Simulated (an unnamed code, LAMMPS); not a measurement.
# Settings and their price: Mg2+ triflate in trimethyl phosphate and diglyme at 380 K (131 atoms)

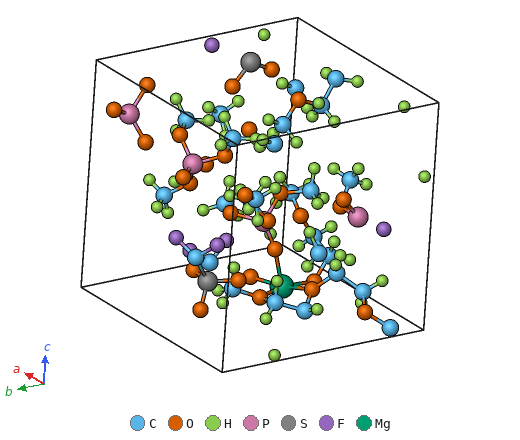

The cell (carbon blue, oxygen orange, hydrogen green, phosphorus pink, sulfur grey, fluorine purple, magnesium teal). Bonds to atoms that aren't drawn are left out.

Density of this cell: 1.18 g/cm³. The cell holds 131 atoms: 26 C, 28 O, 64 H, 4 P, 2 S, 6 F and 1 Mg. Cell: a = 11.738 Å, b = 11.738 Å, c = 11.738 Å, α = 90.0°, β = 90.0°, γ = 90.0°. 4 trimethyl phosphate, 2 diglyme, 1 Mg2+, 2 triflate placed at random, at 1.18 g/cm³; overlaps pushed apart, then 10 ps at 550 K with divalent ions of Li, Roberts, Chakravorty and Merz (J. Chem. Theory Comput. 9, 2733 (2013)); MMFF94 bonds, angles, torsions, charges and radii (Halgren, J. Comput. Chem. 17, 490 (1996)) in harmonic and 12-6 forms; charges of ions scaled by 0.8. Snapshot after 30 ps at 380 K and fixed volume.

Geometry: as built.

Reference run: Kohn-Sham DFT, PBE+D3(BJ), PAW (set soft_2), plane waves (unnamed code), cutoff 420 eV, Γ point, fixed occupations.

- r.m.s. force component: 1.045 eV/Å
- pressure: 0.1456 GPa
- gap (highest filled to lowest empty level): 3.994 eV
- SCF cycles: 11
- time: 6 s on 8 threads of Intel Xeon 6975P-C (Granite Rapids), shared host

Q: Estimate how much each variant changes the results, and its time and memory.
- cutoff 350 eV
- cutoff 250 eV
- functional RPBE+D3(BJ)
- functional PBE0+D3(BJ)
- accuracy high
- JTH PAW set (1500 eV)
- functional r2SCAN+D3(BJ) (500 eV)
- support functions high

Each row is set against the plane-wave reference (Kohn-Sham DFT, PBE+D3(BJ), PAW (set soft_2), plane waves; r.m.s. force component 1.05 eV/Å). Energies are set beside the reference only for runs with its functional, potentials and electron count. The program adds a Pulay correction for the finite basis to its stress, so pressure follows the cutoff otherwise than in a code without one. Times are for 8 threads of Intel Xeon 6975P-C (Granite Rapids), shared host. The reference's time includes ELF and grids, which some other runs skip.

```tsv
run	Δ force, r.m.s. (meV/Å)	share of r.m.s. force (%)	Δ energy (meV/atom)	Δ pressure (GPa)	Δ gap (eV)	cycles	time	host memory (GiB)
reference	-	-	-	-	-	11	6 s	2.1
cutoff 350 eV	23.3	2.23	35.8	0.0984	-0.0016	11	4.7 s	1.7
cutoff 250 eV	336	32.2	712	2.39	-0.053	10	3.4 s	1.2
functional RPBE+D3(BJ)	80.3	7.68	-	0.272	-0.0466	11	6 s	2.1
functional PBE0+D3(BJ)	313	30.0	-	-2.95	2.46	18	75 s	4.7
accuracy high	0.011	0.001	0	0	0	14	6.9 s	2.2
JTH PAW set (1500 eV)	30.5	2.92	-	0.0207	0.0072	16	71 s	12
functional r2SCAN+D3(BJ) (500 eV)	211	20.2	-	-2.06	0.698	11	16 s	4.5
support functions high	5.18	0.495	-4.71	-0.0296	0	24	4.3 min	14
```

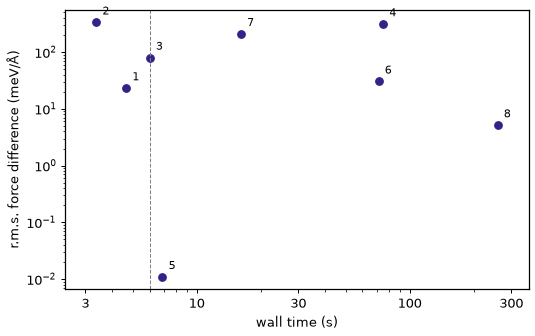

Force difference from the reference against wall time; the dashed line marks the reference's time. Points: 1 cutoff 350 eV; 2 cutoff 250 eV; 3 functional RPBE+D3(BJ); 4 functional PBE0+D3(BJ); 5 accuracy high; 6 JTH PAW set (1500 eV); 7 functional r2SCAN+D3(BJ) (500 eV); 8 support functions high.

Among the changes of functional, dispersion, potentials or spin set against this reference, functional PBE0+D3(BJ) moves the forces most, by 313 meV/Å r.m.s. (30 %). Among numerical settings the force difference runs from 0.011 meV/Å (accuracy high) to 336 meV/Å (cutoff 250 eV). At 131 atoms the run with support functions high takes roughly 43 times the time of plane waves (whose run also made extra analyses, so the like-for-like ratio is larger), in 24 SCF cycles against 11. In energy the support functions at preset levels lie below plane waves at 420 eV. Their grid holds more waves than that cutoff, so part of the difference is likely the reference's own basis error. The gap changes by +2.46 eV with PBE0 (besides, the parameters of the dispersion term change with the functional). 

[Logs are printed without paths, hosts, clocks, repeated set-up lines and the standing remarks that a program may print on its own settings, such as how far it seeks lower states.]

[Hosts, paths, dates, database ids (printed as entryN), source tags and the programs' standing remarks are cut or masked in the printed files.]

[The MMFF94 radii named for the starting cell were scaled by 0.96; in molecules described by MMFF94, hydrogen bound to N, O or S took a small fixed 12-6 site in their place.]
